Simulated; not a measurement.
**H2S (hydrogen sulfide): levels of theory compared**

Wanted: a comparison of 6 runs (HF/STO-3G, B3LYP/6-31G*, revPBE/aug-cc-pVTZ, wB97M-V/aug-cc-pVTZ, BCCD(T)/aug-cc-pVTZ, CCSD(T)/aug-cc-pVTZ) of H2S (hydrogen sulfide). 

The results are computed with an electronic-structure code.

34 further runs of the same task are left out: 34 set aside as unsound or not needed.

**Experimental background.**

For the gas, Raman spectroscopy puts the symmetric stretch ν₁ at 2602 cm⁻¹ at room temperature, in a natural fluid inclusion that also holds CH₄, CO₂ and N₂ [3]. Infrared absorption of H₂S diluted in SF₆ has its characteristic peak at 2625 cm⁻¹ [2]. The first is assigned to ν₁ but lies roughly 10 cm⁻¹ below the value of the isolated molecule, as expected for a dense gas mixture. The second is a maximum within the rotational structure, not a band origin, and does not separate the symmetric from the antisymmetric stretch.

In ice at 10 K, H₂S formed from SO₂ and H atoms absorbs at 2559 cm⁻¹ [1]. A small band at 1860 cm⁻¹ in the deuterium experiment is assigned to the D–S stretch of solid D₂S [1]. Both belong to molecules with neighbours, which lower the stretching frequency, so the gas values suit a free-molecule calculation better. Harmonic S–H frequencies should be expected roughly 4% above the measured fundamentals.

Photofragment excitation of jet-cooled H₂S in argon gives a single rovibronic line, 0₀₀–1₁₀ (upper–lower), at 71877.7 cm⁻¹, and a feature dominated by 1₁₀–0₀₀ at 71916.5 cm⁻¹ [4]. The rotationless band origin lies between them. These lines test energy differences between specific levels, not a vertical excitation energy.

Sources

[1] "Chemical pathways of SO2 with hydrogen atoms on interstellar ice analogues" (2024, arXiv:2411.09129)
[2] "Electrochemical and Infrared Absorption Spectroscopy Detection of SF6 Decomposition Products" (2017, doi:10.3390/s17112627)
[3] "Phase transitions in natural C-O-H-N-S fluid inclusions - implications for gas mixtures and the behavior of solid H2S at low temperatures" (2021, doi:10.1038/s41467-021-27269-6)
[4] "Rotational and nuclear-spin level dependent photodissociation dynamics of H2S" (2021, doi:10.1038/s41467-021-24782-6)

The runs below aren't set against these values.

## 1. Starting point

The species is H2S (3 atoms), meant as a singlet with charge 0. As SMILES, `S`. The S1–H3 distance was set to 1.744 Å, away from the relaxed value.

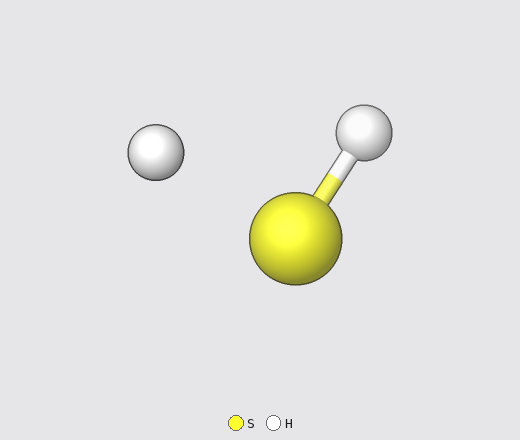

The structure, seen from a chosen angle (sulfur yellow, hydrogen white).

## 2. A single-point energy at HF/STO-3G (run 1)

Input file input.yaml:

```yaml
crystal:
  periodic: [false, false, false]
  atoms:
    - {symbol: S, position_ang: [0.822132, -0.149665, 0.438938]}
    - {symbol: H, position_ang: [0.424532, 1.128635, 0.357438]}
    - {symbol: H, position_ang: [-0.593400, -0.717100, -0.406300]}
basis:
  gaussian:
    orbitals: STO-3G
output:
  orbitals: {seedname: orbitals}
hamiltonian:
  xc: hf
accuracy: high
```

On the command line:

```console
$ dft run input.yaml --threads 1 --pin off --max-ram 3480MiB --events-out events.jsonl --progress --plain --runs-dir runs
```

Output:

```text
Warning: RAYON_NUM_THREADS=1 ignored (pool sized by the plan → 1); use --threads N
Functional definition: HF
  name "HF"
  exchange = exact_x
  correlation = 0
162 factors; integrals over basis functions are off by at most 2.5e-8 eV
mean field evaluation 1: about -10727.1956 eV, gradient 1.1e1 eV
mean field evaluation 2: about -10727.1960 eV, gradient 1.1e1 eV
mean field evaluation 4: about -10727.8147 eV, gradient 1.7e-1 eV
mean field evaluation 8: about -10727.8141 eV, gradient 3.5e-5 eV
mean field -10727.81407741 eV, -394.2398957713 hartree, gradient 5.0e-8 eV, S^2 0.000000; 0 other end points of the search recorded, 0 dependent functions left out
reference -10727.81407741 eV, -394.2398957713 hartree; 9, 9 occupied and 2, 2 virtual orbitals, 162 factors
Total energy: -10727.81407741 eV, -394.2398957713 hartree
```

It took 0.04 s on 1 thread of Arm Neoverse V2, shared host.

## 3. A single-point energy at B3LYP/6-31G(d) (spherical functions) (run 2)

Input file in.yaml:

```yaml
crystal:
  periodic: [false, false, false]
  atoms:
    - {symbol: S, position_ang: [0.822132, -0.149665, 0.438938]}
    - {symbol: H, position_ang: [0.424532, 1.128635, 0.357438]}
    - {symbol: H, position_ang: [-0.593400, -0.717100, -0.406300]}
basis:
  gaussian:
    orbitals: 6-31G_st_-spherical.json
total_charge: 0
hamiltonian:
  xc: {name: B3LYP}
accuracy: high
output: {orbitals: {seedname: orbitals}}
```

The basis set 6-31G* is read from a file made from the Basis Set Exchange's data (not shown).

On the command line:

```console
$ dft run in.yaml --threads 1 --pin off --max-ram 3480MiB --events-out events.jsonl --progress --plain --runs-dir runs
```

Output:

```text
Warning: RAYON_NUM_THREADS=1 ignored (pool sized by the plan → 1); use --threads N
Functional definition: B3LYP
  name "B3LYP"
  parameter a0 = 0.2
  parameter ax = 0.72
  parameter ac = 0.81
  exchange = (1 - a0 - ax)*slater_x + ax*b88_x + a0*exact_x
  correlation = (1 - ac)*vwn_rpa_c + ac*lyp_c
383 factors; integrals over basis functions are off by at most 2.9e-9 eV
mean field evaluation 1: about -10866.0776 eV, gradient 1.2e1 eV
mean field evaluation 2: about -10865.6059 eV, gradient 1.7e1 eV
mean field evaluation 4: about -10866.6818 eV, gradient 2.7e-1 eV
mean field evaluation 8: about -10866.6743 eV, gradient 2.3e-3 eV
mean field evaluation 16: about -10866.6743 eV, gradient 2.2e-8 eV
mean field -10866.67429150 eV, -399.3429145163 hartree, gradient 2.2e-8 eV, S^2 0.000000; 0 other end points of the search recorded, 0 dependent functions left out
reference -10866.67431774 eV, -399.3429154807 hartree; 9, 9 occupied and 13, 13 virtual orbitals, 383 factors
Total energy: -10866.67431774 eV, -399.3429154807 hartree
```

Run time: 0.56 s. Hardware: 1 thread of Arm Neoverse V2, shared host.

## 4. The energy at revPBE/aug-cc-pVTZ (run 3)

Edit input.yaml of step 2 so:

```diff
@@ -7,8 +7,6 @@
 basis:
-  gaussian:
-    orbitals: STO-3G
-output:
-  orbitals: {seedname: orbitals}
-hamiltonian:
-  xc: hf
+  gaussian: {orbitals: aug-cc-pVTZ}
+hamiltonian: {xc: {name: revPBE}}
+magnetization: {spin_polarized: false}
+output: {orbitals: {seedname: orbitals}}
 accuracy: high
```

On the command line:

```console
$ dft run input.yaml --threads 1 --pin off --max-ram 3480MiB --events-out events.jsonl --progress --plain --runs-dir runs
```

Output:

```text
Warning: RAYON_NUM_THREADS=1 ignored (pool sized by the plan → 1); use --threads N
Functional definition: revPBE
  name "revPBE"
  parameter kappa = 1.245
  parameter beta = 0.06672455060314922
  exchange = pbe_x(kappa = kappa, mu = beta*pi^2/3)
  correlation = pbe_c(beta = beta)
1413 factors; integrals over basis functions are off by at most 3.5e-9 eV
mean field evaluation 1: about -10864.8546 eV, gradient 1.4e1 eV
mean field evaluation 2: about -10863.9634 eV, gradient 2.2e1 eV
mean field evaluation 4: about -10865.5389 eV, gradient 1.0e0 eV
mean field evaluation 8: about -10865.5404 eV, gradient 1.7e-2 eV
mean field evaluation 16: about -10865.5404 eV, gradient 2.1e-7 eV
mean field -10865.54036162 eV, -399.3012433618 hartree, gradient 1.7e-8 eV, S^2 0.000000; 0 other end points of the search recorded, 0 dependent functions left out
reference -10865.54036745 eV, -399.3012435758 hartree; 9, 9 occupied and 87, 87 virtual orbitals, 1413 factors
Total energy: -10865.54036745 eV, -399.3012435758 hartree
```

Wall time 2.5 s (1 thread of Arm Neoverse V2, shared host); peak memory 0.17 GiB.

Runs 4 to 5 aren't shown in full; the table further down has their settings and results.

## 5. The energy at CCSD(T)/aug-cc-pVTZ (run 6)

Input file run.yaml:

```yaml
crystal:
  periodic: [false, false, false]
  atoms:
    - {symbol: S, position_ang: [0.822132, -0.149665, 0.438938]}
    - {symbol: H, position_ang: [0.424532, 1.128635, 0.357438]}
    - {symbol: H, position_ang: [-0.593400, -0.717100, -0.406300]}
basis:
  gaussian:
    orbitals: aug-cc-pVTZ
total_charge: 0
correlation:
  method: ccsd_t
  frozen_orbitals: {H: 0, S: 5}
accuracy: high
scf:
  omitted_lower_state_checks: [cluster_reference, increment]
```

On the command line:

```console
$ dft run run.yaml --threads 1 --pin off --max-ram 3480MiB --events-out events.jsonl --progress --plain --runs-dir runs
```

Output, shortened:

```text
Warning: RAYON_NUM_THREADS=1 ignored (pool sized by the plan → 1); use --threads N
Functional definition: HF
  name "HF"
[...]
1413 factors; integrals over basis functions are off by at most 3.5e-9 eV
[...]
mean field -10848.20386741 eV, -398.6641389505 hartree, gradient 1.6e-8 eV, S^2 0.000000; 0 other end points of the search recorded, 0 dependent functions left out
5 core orbitals not correlated: weight in the atoms' cores, before any rotation towards them, 1.000 or more for the frozen orbitals, at most 0.000 for the correlated occupied ones
reference -10848.20386741 eV, -398.6641389505 hartree; 4, 4 occupied and 87, 87 virtual orbitals, 1413 factors
second order -5.42445787 eV of doubles, -0.00000000 eV of singles
cycle   1  -5.90297197 eV  change   -4.8e-1 eV  update   5.9e-2
[...]
cycle  22  -6.13678475 eV  change  -2.5e-10 eV  update  7.8e-10
perturbative correction -0.26649124 eV, -0.0097933724 hartree
Total energy: -10854.60714340 eV, -398.8994550030 hartree
Checks for a lower state left out: cluster_reference, increment
```

Run time: 4.2 s. Hardware: 1 thread of Arm Neoverse V2, shared host; peak memory 0.48 GiB.

## 6. Overview of the runs

```tsv
run	level	frozen core orbitals	energy (Eh)	HOMO energy (eV)	LUMO energy (eV)	HOMO–LUMO gap (eV)	wall time
1	HF/STO-3G	–	-394.239896	-7.47	7.72	15.19	0.04 s
2	B3LYP/6-31G* (spherical functions)	–	-399.342915	-7.13	-1.86	5.27	0.56 s
3	revPBE/aug-cc-pVTZ	–	-399.301244	-6.23	-2.77	3.45	2.5 s
4	wB97M-V/aug-cc-pVTZ	–	-399.336525	-9.79	-0.23	9.56	17 s
5	BCCD(T)/aug-cc-pVTZ	5	-398.899476	–	–	–	6 s
6	CCSD(T)/aug-cc-pVTZ	5	-398.899455	–	–	–	4.2 s
```

## 7. Outcome

| quantity | value |
| --- | --- |
| run 6: total energy | -398.89946 Eh |
| run 6: correlation energy (5 core orbitals frozen) | -235.3 mEh |
| run 6: (T) correction | -9.79 mEh |
| run 6: T1 diagnostic | 0.012 |

**Reading.** Over runs 1, 2, 3, 4 the HOMO–LUMO gap runs from 3.45 eV (revPBE/aug-cc-pVTZ) to 15.19 eV (HF/STO-3G). The two ends differ in method and basis. Totals of different functionals can't be ranked against each other. In run 1 the basis is minimal, so the values are rough. All runs together took 31 s, the longest 17 s.
